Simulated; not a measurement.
**BSiH₄ (doublet): correlated methods under varied settings at distance B1–H4 along a hydrogen transfer = 1.511 Å**

Aim: run BSiH₄ (doublet) at one geometry under a spread of methods and options, and see what each costs and gives.

Program: an electronic-structure code, Gaussian basis. Level of theory: the settings change from run to run. These are calculated values, not measurements.

6 further runs of the same task are left out: 5 that didn't finish, 1 set aside as unsound or not needed.

## (1) The geometry

The geometry derives from fragments relaxed apart (PBE0/def2-TZVP) and kept rigid, so it is no stationary point. A hydrogen atom is moved between rigid fragments.

6 atoms, charge 0, spin multiplicity 2.

Atoms are counted from 1 here; the program's logs count them from 0.

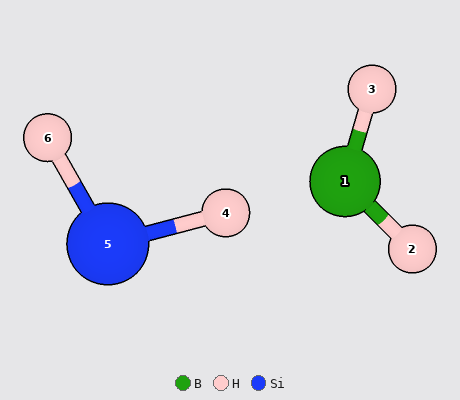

The structure; boron green, hydrogen pink, silicon blue; atoms are numbered from 1 in the order of the file.

As a file:

```xyz
6
charge 0, multiplicity 2
B    -2.0526    0.0347    0.0000
H    -2.6494    1.0683    0.0000
H    -2.6494   -0.9988    0.0000
H    -0.5416    0.0347    0.0000
Si    0.9514    0.0347    0.0000
H     1.3478   -1.4448    0.0000
```

## (2) CASCI(5,3)/6-31G

File in.yaml:

```yaml
crystal:
  periodic: [false, false, false]
  atoms:
    - {symbol: B, position_ang: [-2.052642, 0.034738, 0.000000]}
    - {symbol: H, position_ang: [-2.649375, 1.068310, 0.000000]}
    - {symbol: H, position_ang: [-2.649375, -0.998833, 0.000000]}
    - {symbol: H, position_ang: [-0.541642, 0.034738, 0.000000]}
    - {symbol: Si, position_ang: [0.951358, 0.034738, 0.000000]}
    - {symbol: H, position_ang: [1.347793, -1.444775, 0.000000]}
basis:
  gaussian: {orbitals: 6-31G, point_charges: [{charge: -0.50, position_ang: [5.191, -0.730, -0.588]}]}
magnetization: {spin_polarized: false, initial_magnetization: 1}
correlation: {active_space: {window: {electrons: 5, orbitals: 3}, fixed_orbitals: true}}
output: {forces: true}
```

On the command line:

```console
dft run in.yaml --threads 1 --pin off --events-out ev --progress --plain --max-ram 2393MiB
```

The log of the run:

```text
Functional definition: HF
  name "HF"
  cite "Fock, Z. Phys. 61, 126 (1930) doi:10.1007/BF01340294"
  parent pbe
  exchange = exact_x
  correlation = 0
394 factors; integrals over basis functions are off by at most 2.6e-4 eV
mean field evaluation 1: about -8589.7835 eV, gradient 1.1e1 eV
mean field evaluation 2: about -8589.7803 eV, gradient 1.1e1 eV
mean field evaluation 4: about -8590.6757 eV, gradient 2.1e0 eV
mean field evaluation 8: about -8590.7437 eV, gradient 1.5e-1 eV
mean field evaluation 16: about -8589.8772 eV, gradient 4.6e0 eV
mean field -8590.74391420 eV, -315.7040158314 hartree, gradient 1.6e-6 eV, S^2 0.750000; 4 other end points of the search recorded, 0 dependent functions left out
reference -8590.74391420 eV, -315.7040158314 hartree; 12, 11 occupied and 18, 19 virtual orbitals, 394 factors
state -8590.74391420 eV, -315.7040158314 hartree
the calculation of the forces begins
mean field evaluation 32: about -8590.7439 eV, gradient 1.6e-6 eV
Total energy: -8590.74391420 eV, -315.7040158314 hartree
Atom 0 at    -2.052642     0.034738     0.000000 Å, force     1.707324    -0.495083     0.006301 eV/Å
Atom 1 at    -2.649375     1.068310     0.000000 Å, force     0.804197    -0.056170    -0.001582 eV/Å
Atom 2 at    -2.649375    -0.998833     0.000000 Å, force     0.583301     0.123279    -0.001498 eV/Å
Atom 3 at    -0.541642     0.034738     0.000000 Å, force    -6.835750    -0.024383     0.000068 eV/Å
Atom 4 at     0.951358     0.034738     0.000000 Å, force     4.338659     0.804503    -0.001255 eV/Å
Atom 5 at     1.347793    -1.444775     0.000000 Å, force    -0.596848    -0.344245    -0.004444 eV/Å
Dipole moment:    -0.663534    -0.151441    -0.015355 e Å
```

Wall time 0.27 s (1 thread of Intel Xeon 6975P-C, shared host).

From the report: 3 determinants; active occupations 2.00, 2.00, 1.00. With so small a space the active step adds no correlation: the energy is the mean field's.

## (3) CCSD on ROHF/cc-pVDZ

in.yaml, as its differences from that of step 2:

```diff
@@ -10,5 +10,6 @@
 basis:
-  gaussian: {orbitals: 6-31G, point_charges: [{charge: -0.50, position_ang: [5.191, -0.730, -0.588]}]}
+  gaussian: {orbitals: cc-pVDZ, fitting: {mean_field: def2-universal-jkfit}}
 magnetization: {spin_polarized: false, initial_magnetization: 1}
-correlation: {active_space: {window: {electrons: 5, orbitals: 3}, fixed_orbitals: true}}
-output: {forces: true}
+correlation: {method: ccsd, electrons: valence}
+accuracy: high
+scf: {omitted_lower_state_checks: [cluster_reference]}
```

Same command.

The log of the run:

```text
Functional definition: HF
  name "HF"
  cite "Fock, Z. Phys. 61, 126 (1930) doi:10.1007/BF01340294"
  parent pbe
  exchange = exact_x
  correlation = 0
these checks for a lower state are left out or cut short: cluster_reference
275 factors; integrals over basis functions are off by at most 4.0e-1 eV
mean field evaluation 1: about -8591.1968 eV, gradient 1.2e1 eV
mean field evaluation 2: about -8592.0864 eV, gradient 3.8e0 eV
mean field evaluation 4: about -8592.2882 eV, gradient 6.2e-1 eV
mean field evaluation 8: about -8592.3029 eV, gradient 2.5e-8 eV
mean field evaluation 16: about -8592.3029 eV, gradient 4.3e-3 eV
mean field evaluation 32: about -8587.0278 eV, gradient 8.0e0 eV
mean field -8592.30293401 eV, -315.7613087527 hartree, gradient 2.5e-8 eV, S^2 0.750000; 7 other end points of the search recorded, 0 dependent functions left out
6 core orbitals not correlated: weight in the atoms' cores, before any rotation towards them, 1.000 or more for the frozen orbitals, at most 0.000 for the correlated occupied ones
reference -8592.30293401 eV, -315.7613087527 hartree; 6, 5 occupied and 40, 41 virtual orbitals, 275 factors
second order -4.81697527 eV of doubles, -0.05794731 eV of singles
cycle   1  -5.75211231 eV  change   -8.8e-1 eV  update   9.1e-2
cycle   2  -6.08844301 eV  change   -3.4e-1 eV  update   3.7e-2
cycle   3  -6.14231522 eV  change   -5.4e-2 eV  update   2.7e-2
cycle   4  -6.14623135 eV  change   -3.9e-3 eV  update   1.8e-2
cycle   5  -6.15057259 eV  change   -4.3e-3 eV  update   1.1e-2
cycle   6  -6.15316653 eV  change   -2.6e-3 eV  update   5.1e-3
cycle   7  -6.15456316 eV  change   -1.4e-3 eV  update   2.7e-3
cycle   8  -6.15621877 eV  change   -1.7e-3 eV  update   1.4e-3
cycle   9  -6.15619236 eV  change    2.6e-5 eV  update   7.1e-4
cycle  10  -6.15598873 eV  change    2.0e-4 eV  update   2.7e-4
cycle  11  -6.15604910 eV  change   -6.0e-5 eV  update   1.1e-4
cycle  12  -6.15607049 eV  change   -2.1e-5 eV  update   5.5e-5
cycle  13  -6.15609643 eV  change   -2.6e-5 eV  update   3.0e-5
cycle  14  -6.15608888 eV  change    7.6e-6 eV  update   1.7e-5
cycle  15  -6.15607516 eV  change    1.4e-5 eV  update   9.9e-6
cycle  16  -6.15607343 eV  change    1.7e-6 eV  update   4.8e-6
cycle  17  -6.15607614 eV  change   -2.7e-6 eV  update   2.3e-6
cycle  18  -6.15607772 eV  change   -1.6e-6 eV  update   1.2e-6
cycle  19  -6.15607793 eV  change   -2.1e-7 eV  update   6.3e-7
cycle  20  -6.15607751 eV  change    4.1e-7 eV  update   3.2e-7
cycle  21  -6.15607731 eV  change    2.0e-7 eV  update   1.5e-7
cycle  22  -6.15607734 eV  change   -3.0e-8 eV  update   7.2e-8
cycle  23  -6.15607735 eV  change   -1.8e-9 eV  update   3.7e-8
cycle  24  -6.15607742 eV  change   -7.8e-8 eV  update   8.6e-8
cycle  25  -6.15607745 eV  change   -2.2e-8 eV  update   3.2e-8
cycle  26  -6.15607747 eV  change   -2.0e-8 eV  update   1.2e-8
cycle  27  -6.15607748 eV  change   -1.2e-8 eV  update   6.6e-9
cycle  28  -6.15607748 eV  change   -5.3e-9 eV  update   3.4e-9
cycle  29  -6.15607748 eV  change  -6.1e-10 eV  update   1.7e-9
cycle  30  -6.15607748 eV  change   4.0e-10 eV  update  8.1e-10
Total energy: -8598.45901149 eV, -315.9875404275 hartree
Checks for a lower state left out: cluster_reference
```

Wall time 1 s (1 thread of Intel Xeon 6975P-C, shared host).

From the report: correlation -6.1561 eV; T1 0.047; largest double amplitude 0.08.

## (4) CCSD(T) on UHF/STO-3G

in.yaml, as its differences from that of step 3:

```diff
@@ -10,6 +10,4 @@
 basis:
-  gaussian: {orbitals: cc-pVDZ, fitting: {mean_field: def2-universal-jkfit}}
-magnetization: {spin_polarized: false, initial_magnetization: 1}
-correlation: {method: ccsd, electrons: valence}
-accuracy: high
-scf: {omitted_lower_state_checks: [cluster_reference]}
+  gaussian: {orbitals: STO-3G}
+magnetization: {spin_polarized: true, initial_magnetization: 1}
+correlation: {method: ccsd_t, electrons: outside_noble_gas, diis_vectors: 1}
```

Same command.

The log of the run:

```text
Functional definition: HF
  name "HF"
  cite "Fock, Z. Phys. 61, 126 (1930) doi:10.1007/BF01340294"
  parent pbe
  exchange = exact_x
  correlation = 0
209 factors; integrals over basis functions are off by at most 6.0e-5 eV
mean field evaluation 1: about -8489.6211 eV, gradient 1.0e1 eV
mean field evaluation 2: about -8489.6303 eV, gradient 1.0e1 eV
mean field evaluation 4: about -8490.9842 eV, gradient 1.9e0 eV
mean field evaluation 8: about -8491.1413 eV, gradient 3.3e-1 eV
mean field evaluation 16: about -8491.2484 eV, gradient 4.8e-4 eV
mean field evaluation 32: about -8491.0911 eV, gradient 1.9e-1 eV
mean field evaluation 64: about -8491.0912 eV, gradient 1.9e-1 eV
mean field evaluation 96: about -8491.1191 eV, gradient 2.8e-1 eV
mean field evaluation 128: about -8491.1455 eV, gradient 1.2e0 eV
mean field evaluation 160: about -8490.9419 eV, gradient 9.3e-7 eV
mean field evaluation 192: about -8491.1410 eV, gradient 2.5e-2 eV
mean field evaluation 224: about -8491.1447 eV, gradient 1.9e-2 eV
mean field evaluation 256: about -8484.8446 eV, gradient 5.9e0 eV
mean field evaluation 288: about -8491.1408 eV, gradient 6.6e-2 eV
mean field evaluation 320: about -8490.0474 eV, gradient 7.7e-4 eV
mean field evaluation 352: about -8485.2703 eV, gradient 2.7e-2 eV
mean field evaluation 384: about -8488.6320 eV, gradient 5.9e-2 eV
mean field evaluation 416: about -8487.9614 eV, gradient 8.9e-1 eV
mean field evaluation 448: about -8491.0133 eV, gradient 1.0e-1 eV
mean field evaluation 480: about -8490.0474 eV, gradient 3.9e-4 eV
mean field evaluation 512: about -8488.6321 eV, gradient 3.5e-3 eV
mean field evaluation 544: about -8491.0829 eV, gradient 1.7e-1 eV
mean field evaluation 576: about -8491.2321 eV, gradient 4.4e-1 eV
mean field evaluation 608: about -8488.7140 eV, gradient 3.1e0 eV
mean field evaluation 640: about -8488.6035 eV, gradient 8.6e-1 eV
mean field evaluation 672: about -8491.1256 eV, gradient 4.2e-1 eV
mean field evaluation 704: about -8491.1191 eV, gradient 2.8e-1 eV
mean field evaluation 736: about -8491.0635 eV, gradient 5.6e-1 eV
mean field evaluation 768: about -8490.7312 eV, gradient 2.9e0 eV
mean field evaluation 800: about -8490.0474 eV, gradient 5.0e-4 eV
mean field evaluation 832: about -8488.8681 eV, gradient 1.0e-3 eV
mean field evaluation 864: about -8491.0527 eV, gradient 5.0e-1 eV
mean field evaluation 896: about -8491.1010 eV, gradient 1.8e-1 eV
mean field evaluation 928: about -8491.2484 eV, gradient 1.6e-2 eV
mean field evaluation 960: about -8490.0473 eV, gradient 5.4e-2 eV
mean field evaluation 992: about -8490.0540 eV, gradient 9.1e-2 eV
mean field evaluation 1024: about -8488.6367 eV, gradient 1.9e-2 eV
mean field evaluation 1056: about -8488.6073 eV, gradient 7.7e-2 eV
mean field -8491.24841088 eV, -312.0476235248 hartree, gradient 2.7e-6 eV, S^2 1.093683; 18 other end points of the search recorded, 0 dependent functions left out
determinant -8491.24841088 eV, -312.0476235248 hartree, with singles and doubles -8493.99364250 eV, -312.1485089261 hartree
determinant -8491.14097681 eV, -312.0436753958 hartree, with singles and doubles -8493.69616889 eV, -312.1375769725 hartree
determinant -8491.06453572 eV, -312.0408662373 hartree, with singles and doubles -8493.95802237 eV, -312.1471999104 hartree
determinant -8491.01110226 eV, -312.0389025940 hartree, with singles and doubles -8493.58252582 eV, -312.1334006667 hartree
determinant -8490.94187801 eV, -312.0363586497 hartree, with singles and doubles -8493.72696200 eV, -312.1387085987 hartree
determinant -8490.04736470 eV, -312.0034858919 hartree, with singles and doubles -8492.29885711 eV, -312.0862267119 hartree
determinant -8488.93731758 eV, -311.9626924126 hartree, with singles and doubles -8491.87302094 eV, -312.0705775212 hartree
determinant -8488.86808585 eV, -311.9601481935 hartree, with singles and doubles -8491.83578652 eV, -312.0692091817 hartree
determinant -8488.63212382 eV, -311.9514767489 hartree, with singles and doubles -8491.49641466 eV, -312.0567374957 hartree
determinant -8487.96060733 eV, -311.9267989731 hartree, with singles and doubles -8491.18158198 eV, -312.0451676082 hartree
determinant -8491.24841088 eV, -312.0476235248 hartree, with singles and doubles -8494.03438159 eV, -312.1500060602 hartree
determinant -8491.14097681 eV, -312.0436753958 hartree, with singles and doubles -8493.96232854 eV, -312.1473581592 hartree
determinant -8491.06453572 eV, -312.0408662373 hartree, with singles and doubles -8494.02485145 eV, -312.1496558338 hartree
determinant -8491.01110226 eV, -312.0389025940 hartree, with singles and doubles -8493.58222829 eV, -312.1333897328 hartree
determinant -8490.94187801 eV, -312.0363586497 hartree, with singles and doubles -8493.88174501 eV, -312.1443967695 hartree
6 core orbitals not correlated: weight in the atoms' cores, before any rotation towards them, 1.000 or more for the frozen orbitals, at most 0.000 for the correlated occupied ones
reference -8491.24841088 eV, -312.0476235248 hartree; 6, 5 occupied and 6, 7 virtual orbitals, 209 factors
second order -1.67517407 eV of doubles, -0.00000000 eV of singles
cycle   1  -2.78597017 eV  change    5.4e-7 eV  update   2.0e-6
perturbative correction -0.06290473 eV, -0.0023117061 hartree
Total energy: -8494.09728578 eV, -312.1523177464 hartree
```

Wall time 1.3 s (1 thread of Intel Xeon 6975P-C, shared host).

From the report: ⟨S²⟩ of the determinant 1.094 (pure doublet: 0.75); correlation -2.8489 eV; T1 0.074; largest double amplitude 0.15.

## (5) CISD/cc-pVDZ

in.yaml, as its differences from that of step 4:

```diff
@@ -10,4 +10,7 @@
 basis:
-  gaussian: {orbitals: STO-3G}
-magnetization: {spin_polarized: true, initial_magnetization: 1}
-correlation: {method: ccsd_t, electrons: outside_noble_gas, diis_vectors: 1}
+  gaussian: {orbitals: cc-pVDZ}
+magnetization: {spin_polarized: false, initial_magnetization: 1}
+correlation: {active_space: {ras: {orbitals: [5, 1, 40], electrons: 11, max_holes: 2, max_particles: 2}, fixed_orbitals: true}}
+accuracy: high
+scf: {lower_state_search: off}
+output: {forces: true}
```

The command is unchanged.

The log of the run:

```text
Functional definition: HF
  name "HF"
  cite "Fock, Z. Phys. 61, 126 (1930) doi:10.1007/BF01340294"
  parent pbe
  exchange = exact_x
  correlation = 0
these checks for a lower state are left out or cut short: starts, cluster_reference, orbital_swaps, neighbouring_geometries, increment
1133 factors; integrals over basis functions are off by at most 3.9e-9 eV
mean field evaluation 1: about -8591.1745 eV, gradient 1.2e1 eV
mean field evaluation 2: about -8591.1932 eV, gradient 1.2e1 eV
mean field evaluation 4: about -8592.2566 eV, gradient 1.3e0 eV
mean field evaluation 8: about -8592.3004 eV, gradient 3.0e-1 eV
mean field evaluation 16: about -8592.3025 eV, gradient 1.1e-8 eV
mean field -8592.30253084 eV, -315.7612939366 hartree, gradient 5.3e-8 eV, S^2 0.750000; 0 other end points of the search recorded, 0 dependent functions left out
reference -8592.30253084 eV, -315.7612939366 hartree; 12, 11 occupied and 40, 41 virtual orbitals, 1133 factors
state -8597.89919487 eV, -315.9669675462 hartree
the calculation of the forces begins
Total energy: -8597.89919487 eV, -315.9669675462 hartree
Atom 0 at    -2.052642     0.034738     0.000000 Å, force     1.927033    -0.513506    -0.000000 eV/Å
Atom 1 at    -2.649375     1.068310     0.000000 Å, force     0.579236     0.427859     0.000000 eV/Å
Atom 2 at    -2.649375    -0.998833     0.000000 Å, force     0.377204    -0.338272     0.000000 eV/Å
Atom 3 at    -0.541642     0.034738     0.000000 Å, force    -5.427658     0.033591     0.000000 eV/Å
Atom 4 at     0.951358     0.034738     0.000000 Å, force     3.153325     0.541170     0.000000 eV/Å
Atom 5 at     1.347793    -1.444775     0.000000 Å, force    -0.609139    -0.150842    -0.000000 eV/Å
Dipole moment:    -0.616143    -0.032530    -0.000000 e Å
Checks for a lower state left out: starts, cluster_reference, orbital_swaps, neighbouring_geometries, increment
```

Run time: 6 s. Hardware: 1 thread of Intel Xeon 6975P-C, shared host; peak memory 0.27 GiB.

From the report: 60,032 determinants.

## (6) CCSD on ROHF/cc-pVDZ

in.yaml, as its differences from that of step 5:

```diff
@@ -12,5 +12,3 @@
 magnetization: {spin_polarized: false, initial_magnetization: 1}
-correlation: {active_space: {ras: {orbitals: [5, 1, 40], electrons: 11, max_holes: 2, max_particles: 2}, fixed_orbitals: true}}
-accuracy: high
-scf: {lower_state_search: off}
-output: {forces: true}
+hamiltonian: {pseudopotentials: {relativity: scalar}}
+correlation: {method: ccsd, electrons: outside_noble_gas}
```

Same command.

The log of the run:

```text
Functional definition: HF
  name "HF"
  cite "Fock, Z. Phys. 61, 126 (1930) doi:10.1007/BF01340294"
  parent pbe
  exchange = exact_x
  correlation = 0
488 factors; integrals over basis functions are off by at most 1.3e-3 eV
mean field evaluation 1: about -8606.1171 eV, gradient 1.2e1 eV
mean field evaluation 2: about -8606.1382 eV, gradient 1.2e1 eV
mean field evaluation 4: about -8607.2015 eV, gradient 1.3e0 eV
mean field evaluation 8: about -8607.2460 eV, gradient 2.9e-1 eV
mean field evaluation 16: about -8606.1174 eV, gradient 1.2e1 eV
mean field evaluation 32: about -8607.2204 eV, gradient 9.2e-1 eV
mean field evaluation 64: about -8606.1804 eV, gradient 7.1e0 eV
mean field evaluation 96: about -8605.9588 eV, gradient 3.3e0 eV
mean field evaluation 128: about -8603.3140 eV, gradient 1.3e1 eV
mean field evaluation 160: about -8605.5984 eV, gradient 5.7e0 eV
mean field evaluation 192: about -8607.2451 eV, gradient 2.0e-1 eV
mean field evaluation 224: about -8594.6165 eV, gradient 1.6e1 eV
mean field -8607.24805247 eV, -316.3105317261 hartree, gradient 2.3e-6 eV, S^2 0.750000; 7 other end points of the search recorded, 0 dependent functions left out
mean field evaluation 256: about -8607.3487 eV, gradient 2.2e-1 eV
mean field evaluation 288: about -8606.8769 eV, gradient 4.4e0 eV
mean field evaluation 320: about -8603.6729 eV, gradient 1.0e1 eV
determinant -8607.24805247 eV, -316.3105317261 hartree, with singles and doubles -8613.40434632 eV, -316.5367713519 hartree
determinant -8606.08791296 eV, -316.2678973852 hartree, with singles and doubles -8612.21755353 eV, -316.4931575215 hartree
determinant -8604.77727389 eV, -316.2197322878 hartree, with singles and doubles -8611.32006704 eV, -316.4601755015 hartree
6 core orbitals not correlated: weight in the atoms' cores, before any rotation towards them, 1.000 or more for the frozen orbitals, at most 0.000 for the correlated occupied ones
reference -8607.24805247 eV, -316.3105317261 hartree; 6, 5 occupied and 40, 41 virtual orbitals, 488 factors
second order -4.82988083 eV of doubles, -0.05787180 eV of singles
cycle   1  -6.15667013 eV  change   -3.8e-4 eV  update   5.1e-3
cycle   2  -6.15824047 eV  change   -1.6e-3 eV  update   4.0e-3
cycle   3  -6.15898013 eV  change   -7.4e-4 eV  update   3.1e-3
cycle   4  -6.15912770 eV  change   -1.5e-4 eV  update   1.6e-3
cycle   5  -6.16066266 eV  change   -1.5e-3 eV  update   6.7e-4
cycle   6  -6.16164575 eV  change   -9.8e-4 eV  update   2.9e-4
cycle   7  -6.16189365 eV  change   -2.5e-4 eV  update   1.3e-4
cycle   8  -6.16178164 eV  change    1.1e-4 eV  update   6.6e-5
cycle   9  -6.16176306 eV  change    1.9e-5 eV  update   2.4e-5
cycle  10  -6.16176659 eV  change   -3.5e-6 eV  update   1.0e-5
cycle  11  -6.16177989 eV  change   -1.3e-5 eV  update   5.6e-6
cycle  12  -6.16178156 eV  change   -1.7e-6 eV  update   2.3e-6
Total energy: -8613.40983403 eV, -316.5369730217 hartree
Relativity: scalar
```

Wall time 2.6 s (1 thread of Intel Xeon 6975P-C, shared host).

From the report: correlation -6.1618 eV; T1 0.047; largest double amplitude 0.08.

(Part 1 of 2 ends here.)
